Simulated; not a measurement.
## Single-point calculation, with input and output: Ni

System: Ni (2 atoms in the cell).
Method: DFT PBE, scalar-relativistic, plane waves, PAW, spin-polarised.

The structure derives from a Materials Project entry. Figures and captions count atoms from 1; the log counts them from 0 in places.

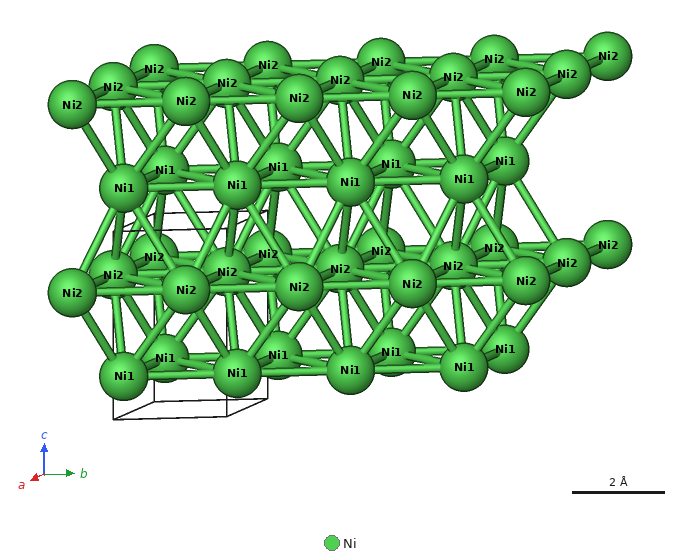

**Figure 1.** The structure as given in the input (ball-and-stick view of the cell of the calculation, repeated 2 × 4 × 2, seen slightly off an axis; atoms are numbered from 1 in the order of the input). An atom can appear more than once, as a periodic image.

Input file:
```yaml
crystal:
  lattice:
    - [2.5155609396, 0.0, 0.0]
    - [-1.2577804698, 2.1785396785, 0.0]
    - [0.0, 0.0, 4.183707502]
  atoms:
    - { symbol: Ni, position: [0.66666667, 0.33333333, 0.28869546], spin: 1.0 }
    - { symbol: Ni, position: [0.0, 0.0, 0.77056809], spin: 1.0 }
magnetization:
  spin_polarized: true
basis:
  ecutwfc: 500
  fft_grid_basis: typed
kpoints:
  mp_grid: { grid: [15, 15, 8] }
hamiltonian:
  xc: pbe
  pseudopotentials: { kind: paw }
scf:
  occupations: { method: gaussian, width: 0.1 }
output:
  forces: true
  stress: true
  eigenvalues: true
  bader: true
  write_density: true
  volumetric_format: npy
  populations: true
```

Run on 2 threads of Intel Xeon @ 2.50GHz (Skylake/Cascade Lake), 189 GiB of memory available, shared host.

Launched with:
```bash
dft run input.yaml --threads 2 --pin off --max-ram 4096MiB --backend cpu --events-out ev --progress --plain --runs-dir out
```

Log:
```
Engine: dft, x86_64-unknown-linux-gnu
Pseudopotentials: kind: paw
Pseudopotential: Ni, paw, valence charge 18, recommended cutoff 420 eV (normal), Ni.paw
Functional definition: PBE
  parameter kappa = 0.804
  parameter beta = 0.06672455060314922
  exchange = pbe_x(kappa = kappa, mu = beta*pi^2/3)
  correlation = pbe_c(beta = beta)
Crystal: 2 atoms, lattice volume = 22.928 Å³
Basis set: ecut = 500 eV, 573 PW (Γ), exchange–correlation on 40×40×64 points (8 copies of the dense FFT grid, shifted against one another)
Bands: 23, of which v1, the nominal top of the filled ones, is band 18 counted from 1 (17 counted from 0)
Symmetry: 12 space group operations
Space group: P-3m1 (ITA 164), of the structure as read, at distance tolerance 2.8e-5 Å
Magnetic group: BNS 164.85 (UNI 1315), of the structure as read, at distance tolerance 2.8e-5 Å
k-points: 192 of 1800
Non-local potential: Ni, projectors of the file, l = 0: 3, l = 1: 2, l = 2: 3, l = 3: 1
PAW form: soft (Blöchl's): semilocal exchange-correlation on the pseudo side does not see the compensation charge
PAW one-centre angular grid: Ni, 590 points (default); XC on 64 Gauss nodes
Initial density: superposition of atomic densities (chi_scale 0.1, normalization cell)
Starting moments: Σ|m| = 2 μB on 2 of 2 sites
Initial wavefunctions: pseudopotential atomic-orbital guess
Functional: x = pbe(κ = 0.804, μ = 0.2195149727645171), c = pbe(β = 0.06672455060314922)
iter 1 solved again at ethr=2.19e-3 eV; its pass at ethr=3.10e-3 eV (dr2=7.88e-1 eV) is discarded
SCF iter   1: F=—  HF=-11677.860810 eV  |F-HF|=—  |Δ(HF+E_count)|=         —  Δρ=5.31e-2 (↑1.97e-2 ↓5.31e-2)  dr2=7.88e-1  dr2_m=6.43e-2  M=1.887 μB ∫|m|=1.993 μB  β_m=0.30  ethr=2.19e-3  ⟨swp⟩=1.0  Hψ=44997  notcnv=0
Mixer restart at iter 1: flushing history
preconditioner: auto → none  [metal: Δε(μ)=0.004 eV  Ē_g=9.118 eV  σ=0.100 eV  W_gap=0.02  n_scr=8 (ndim 8)  ℏωp=34.7 eV  f_vac=0.000  D(μ)=3.91/eV (n_scr^D=66)  sad-step TF]
SCF iter   2: F=—  HF=-11677.800810 eV  |F-HF|=—  |Δ(HF+E_count)|=   6.00e-2  Δρ=1.38e-2 (↑1.21e-2 ↓1.38e-2)  dr2=4.69e-2  dr2_m=9.19e-3  M=1.680 μB ∫|m|=1.811 μB  β_m=0.28  ethr=2.19e-3  ⟨swp⟩=2.3  Hψ=13665  notcnv=0
SCF iter   3: F=—  HF=-11678.253970 eV  |F-HF|=—  |Δ(HF+E_count)|=   4.53e-1  Δρ=2.22e-2 (↑9.11e-3 ↓2.22e-2)  dr2=5.63e-2  dr2_m=2.74e-2  M=1.567 μB ∫|m|=1.710 μB  β_m=0.28  ethr=1.30e-4  ⟨swp⟩=2.5  Hψ=17607  notcnv=0  defer=52
SCF iter   4: F=—  HF=-11678.751512 eV  |F-HF|=—  |Δ(HF+E_count)|=   4.98e-1  Δρ=2.49e-2 (↑7.63e-3 ↓2.49e-2)  dr2=5.94e-2  dr2_m=4.58e-2  M=1.439 μB ∫|m|=1.600 μB  β_m=0.09  ethr=1.30e-4  ⟨swp⟩=2.5  Hψ=15388  notcnv=0  defer=52
SCF iter   5: F=—  HF=-11678.647403 eV  |F-HF|=—  |Δ(HF+E_count)|=   1.04e-1  Δρ=9.41e-3 (↑7.41e-3 ↓9.41e-3)  dr2=3.43e-3  dr2_m=1.24e-2  M=1.503 μB ∫|m|=1.652 μB  β_m=0.11  ethr=1.30e-4  ⟨swp⟩=1.0  Hψ=9188  notcnv=0  defer=52
SCF iter   6: F=—  HF=-11678.873359 eV  |F-HF|=—  |Δ(HF+E_count)|=   2.26e-1  Δρ=6.22e-3 (↑5.40e-3 ↓6.22e-3)  dr2=3.27e-3  dr2_m=5.04e-3  M=1.440 μB ∫|m|=1.596 μB  β_m=0.59  ethr=9.54e-6  ⟨swp⟩=2.0  Hψ=14808  notcnv=0  defer=72
SCF iter   7: F=—  HF=-11679.352838 eV  |F-HF|=—  |Δ(HF+E_count)|=   4.79e-1  Δρ=1.03e-2 (↑1.00e-2 ↓1.03e-2)  dr2=1.09e-4  dr2_m=2.17e-2  M=1.324 μB ∫|m|=1.505 μB  β_m=0.43  ethr=9.10e-6  ⟨swp⟩=3.1  Hψ=21395  notcnv=0  defer=118  recentre
SCF iter   8: F=—  HF=-11679.249609 eV  |F-HF|=—  |Δ(HF+E_count)|=   1.03e-1  Δρ=3.49e-3 (↑3.49e-3 ↓2.42e-3)  dr2=2.63e-3  dr2_m=5.51e-4  M=1.349 μB ∫|m|=1.527 μB  β_m=0.72  ethr=3.02e-7  ⟨swp⟩=3.5  Hψ=26555  notcnv=0  defer=136
SCF iter   9: F=—  HF=-11679.345755 eV  |F-HF|=—  |Δ(HF+E_count)|=   9.61e-2  Δρ=5.36e-3 (↑5.36e-3 ↓2.88e-3)  dr2=8.50e-4  dr2_m=3.53e-3  M=1.329 μB ∫|m|=1.515 μB  β_m=0.86  ethr=3.02e-7  ⟨swp⟩=3.4  Hψ=23258  notcnv=0  defer=118
SCF iter  10: F=—  HF=-11679.355669 eV  |F-HF|=—  |Δ(HF+E_count)|=   9.91e-3  Δρ=3.63e-3 (↑3.21e-3 ↓3.63e-3)  dr2=3.62e-5  dr2_m=2.46e-3  M=1.322 μB ∫|m|=1.513 μB  β_m=0.93  ethr=3.02e-7  ⟨swp⟩=3.2  Hψ=20286  notcnv=0  defer=118
SCF iter  11: F=—  HF=-11679.355589 eV  |F-HF|=—  |Δ(HF+E_count)|=   8.03e-5  Δρ=2.27e-3 (↑1.49e-3 ↓2.27e-3)  dr2=1.18e-4  dr2_m=7.32e-4  M=1.322 μB ∫|m|=1.513 μB  β_m=0.87  ethr=1.01e-7  ⟨swp⟩=2.0  Hψ=14687  notcnv=0  defer=120
SCF iter  12: F=—  HF=-11679.355559 eV  |F-HF|=—  |Δ(HF+E_count)|=   3.00e-5  Δρ=8.56e-4 (↑5.65e-4 ↓8.56e-4)  dr2=1.45e-5  dr2_m=1.05e-4  M=1.322 μB ∫|m|=1.514 μB  β_m=0.94  ethr=1.01e-7  ⟨swp⟩=2.1  Hψ=12252  notcnv=0  defer=120
SCF iter  13: F=—  HF=-11679.355558 eV  |F-HF|=—  |Δ(HF+E_count)|=   9.23e-7  Δρ=1.15e-4 (↑1.15e-4 ↓3.88e-5)  dr2=3.58e-6  dr2_m=4.03e-7  M=1.323 μB ∫|m|=1.515 μB  β_m=0.89  ethr=4.04e-8  ⟨swp⟩=2.0  Hψ=13388  notcnv=0  defer=120
SCF iter  14: F=—  HF=-11679.355558 eV  |F-HF|=—  |Δ(HF+E_count)|=   1.41e-7  Δρ=3.40e-5 (↑7.34e-6 ↓3.40e-5)  dr2=1.87e-7  dr2_m=4.54e-8  M=1.323 μB ∫|m|=1.515 μB  β_m=0.95  ethr=9.95e-9  ⟨swp⟩=2.0  Hψ=11944  notcnv=0  defer=120
SCF iter  15: F=—  HF=-11679.355558 eV  |F-HF|=—  |Δ(HF+E_count)|=   1.56e-7  Δρ=1.69e-5 (↑1.18e-5 ↓1.69e-5)  dr2=4.88e-9  dr2_m=4.27e-8  M=1.323 μB ∫|m|=1.515 μB  β_m=0.97  ethr=5.18e-10  ⟨swp⟩=2.1  Hψ=13703  notcnv=0  defer=120
SCF iter  16: F=-11679.355558 eV  HF=-11679.355558 eV  |F-HF|=3.06e-10  |Δ(HF+E_count)|=   2.10e-9  Δρ=1.58e-6 (↑5.77e-7 ↓1.58e-6)  dr2=6.59e-10  dr2_m=7.33e-11  M=1.323 μB ∫|m|=1.515 μB  ethr=1.35e-11  ⟨swp⟩=4.0  Hψ=33021  notcnv=0
SCF 1 converged in 16 iterations: F = -11679.355558 eV  dr2 = 6.59e-10
  greatest PAW one-centre occupation: 1.001 electrons in one spin orbital (limit 2), on the Ni atom at site 1 (counted from 0), in its partial waves of l = 1
```

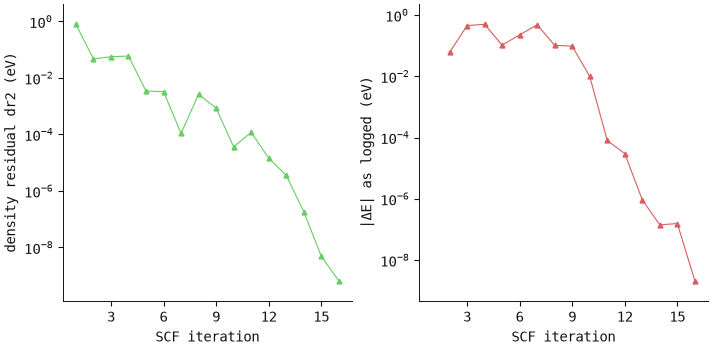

**Figure 2.** Convergence of the self-consistent field: density residual dr2 and size of the energy change against the SCF iteration. The residual falls unevenly and jumps up by a factor of two or more 2 times on the way down.

```
the search or the solves at the SCF's close seem to have found levels that the self-consistency loop had missed (the run counts 1). By its estimate they hold under 1e-12 electrons; where the run keeps them, the occupations were computed again with them
SCF converged after 16 iterations
Magnetization: 1.3230 μB (18.6615 up, 17.3385 down)
Absolute magnetization: 1.5165 μB (∫|ρ↑−ρ↓|, with the PAW one-centre terms)
Spin contamination: 0.0153 ħ² per cell (⟨S²⟩ above its minimum at these occupations)
Per-site moments (μB) at R_I (Å): [(0.7039252186966726, 1.024932761629561), (0.7039252186966729, 1.024932761629561)]
Free energy (F): -11679.355558 eV
Harris-Foulkes:  -11679.355558 eV  (|F-HF|=3.06e-10)
Internal energy: -11679.333777 eV  (E = F + TS)
E sigma→0 (E₀):  -11679.344668 eV
Entropy (-TS):   -0.021781 eV (-10.891 meV/atom)
Fermi energy:    17.050963 eV
--- Per-component energies (eV) ---
  E_band       = -606.237697
  E_kinetic    = 562.378542
  E_local      = -7061.897691  (includes V_loc(G=0)·N_el)
  E_nonlocal   = 1273.497526
  E_hartree    = 2945.503835
  E_xc         = -168.544360
  E_vxc        = -217.263606  (∫ρ·V_xc dr)
  E_paw        = -3261.271818  (= ΣΔE_a)
  E_vpaw       = -1053.963216  (= ΣTr[D̂ρ^β])
  E_aug_tail   = 0.000446  (compensation charges beyond the density's cutoff)
  E_ewald      = -5969.000257
  E_smearing   = -0.021781  (= −TS)
  E_closure    = 0.000000  (closes the sum)
  Σ components = -11679.355558   (vs F -11679.355558, Δ=0.00e0)
--- Forces (eV/Å), atoms counted from 1 ---
  atom   1  Ni    -0.00000000     0.00000000    -0.50304545
  atom   2  Ni     0.00000000    -0.00000000     0.50304545
  max |Σ_I F_I| component: 0.00e0 eV/Å
--- Stress (GPa, compression-positive) ---
       -7.367770       0.000000      -0.000000
        0.000000      -7.367770       0.000000
       -0.000000       0.000000      -8.843221
  P = ⅓ Tr σ = -7.8596 GPa (-78.596 kbar)
--- Band table (eV; the first three rows and the last of 384) ---
  k-point 0 ↑: bands = ["-86.5757", "-86.5502", "-47.0059", "-46.8867", "-46.8867", "-46.8619", "-46.8619", "-46.8313", "8.2500", "12.3600", "14.6299", "14.7662", "14.7662", "14.9803", "14.9803", "15.4732", "15.4732", "16.2949", "16.2949", "16.5728", "21.9805", "39.1937", "40.7750"]
  k-point 1 ↑: bands = ["-86.5749", "-86.5511", "-46.9997", "-46.8859", "-46.8859", "-46.8627", "-46.8627", "-46.8375", "8.3929", "12.2823", "14.5967", "14.7441", "14.7441", "14.9565", "14.9565", "15.5322", "15.5322", "16.0153", "16.2841", "16.2841", "22.8870", "39.1072", "39.6349"]
  k-point 2 ↑: bands = ["-86.5725", "-86.5535", "-46.9823", "-46.8836", "-46.8836", "-46.8650", "-46.8650", "-46.8552", "8.8137", "11.9647", "14.4985", "14.7094", "14.7094", "14.8909", "14.8909", "15.1008", "15.6775", "15.6775", "16.2449", "16.2449", "24.9338", "36.5009", "39.3269"]
  k-point 191 ↓: bands = ["-85.6633", "-85.6633", "-46.1460", "-46.1460", "-46.1267", "-46.1105", "-46.0234", "-46.0234", "14.1235", "14.2672", "14.2672", "14.4557", "14.9422", "14.9422", "15.9595", "16.1765", "17.1167", "17.1167", "22.5061", "22.5061", "23.8925", "24.1524", "25.7656"]
--- Löwdin populations: 2 sites ---
  site symbol       q [e]    m [muB]
     0     Ni     17.7826     0.6947
     1     Ni     17.7826     0.6947
  spilling = 0.012079 (of n_electrons = 36.000000)
--- Bader charges: 2 sites ---
  site symbol  charge [e]  shift [e]    m [muB]
     0     Ni      0.0000     0.0000     0.6615
     1     Ni      0.0000     0.0000     0.6615
  estimated error of the sums over rays = 3.1e-5 e
```

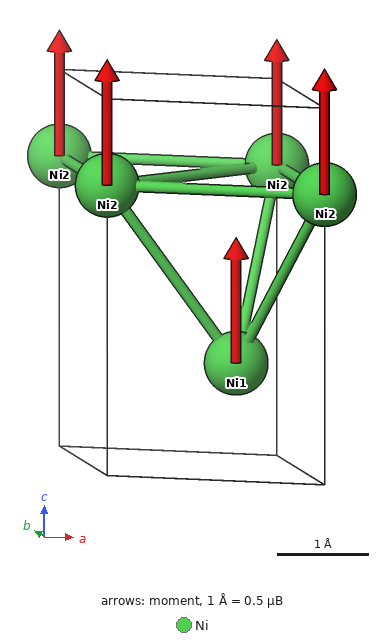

**Figure 3.** Magnetic moments of the sites as red arrows (ball-and-stick view of the cell of the calculation, seen slightly off an axis; atoms are numbered from 1 in the order of the input); small moments hardly show. The run is collinear, so the axis drawn is arbitrary. Site moments: Ni1, Ni2 (0.70 μB). They are counted near the atoms and needn't add up to the moment of the cell.

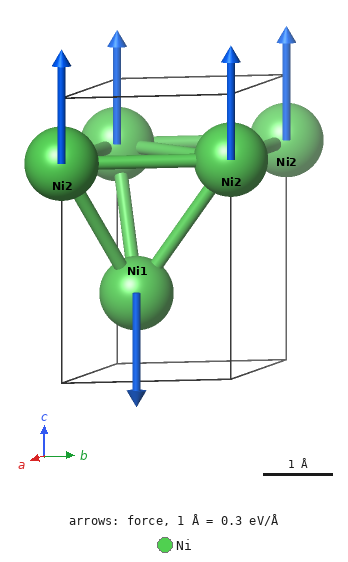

**Figure 4.** Forces on the atoms as blue arrows (ball-and-stick view of the cell of the calculation, seen slightly off an axis; atoms are numbered from 1 in the order of the input). The largest act on Ni1, Ni2 (0.50 eV/Å). The geometry is not a stationary point of this energy.

Key numbers:

```csv
quantity,value
outcome,converged
electrons treated,36
free energy,−11679.3556 eV
Fermi energy,17.051 eV
gap on the k-point mesh,none (metallic)
net moment of the cell,1.32 μB
integrated absolute moment,1.52 μB
largest force (length of the vector),0.503 eV/Å
wall time,45 s (CPU time 84 s)
peak memory,0.52 GiB
```
